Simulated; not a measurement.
# The gap of 1T-CdI₂ trilayer as spectra show it

1T-CdI₂ trilayer, with a = 4.244 Å in the plane. A PBEsol calculation by the program (a plane-wave cutoff of 420 eV and 6 × 6 × 1 k-points). Each shell's density of states is weighted with its atomic cross section and its angular factor (linearly polarised light, analyser at 30°) and broadened (Gaussian of 0.3 eV, Lorentzian of 0.2 eV growing by 0.03 eV per eV of depth). Atoms further below the surface count less. The inverse spectrum is the broadened density of empty states without matrix elements.

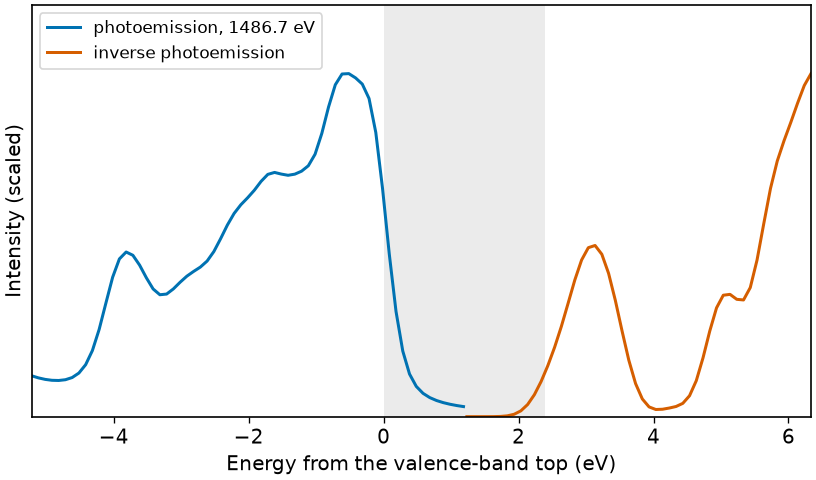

The levels leave a gap of 2.4 eV (shaded). Read at a tenth of each curve's maximum in the plot, the two spectra stand 1.9 eV apart: broadening carries the photoemission edge 0.4 eV into the gap. By the density of states the highest filled states are nearly all I 5p (96 %).

PBEsol as a rule gives too small a gap. Spin–orbit coupling is left out; with I it would split and shift some states.

Run time: 31 s on 4 threads of Intel Xeon Platinum 8259CL at 2.50GHz (Skylake/Cascade Lake), shared host (SCF, states at listed k-points, fields at the nuclei and DOS, PBEsol, CdI2, 9 atoms, k-mesh 6×6×1, cutoff 420 eV).
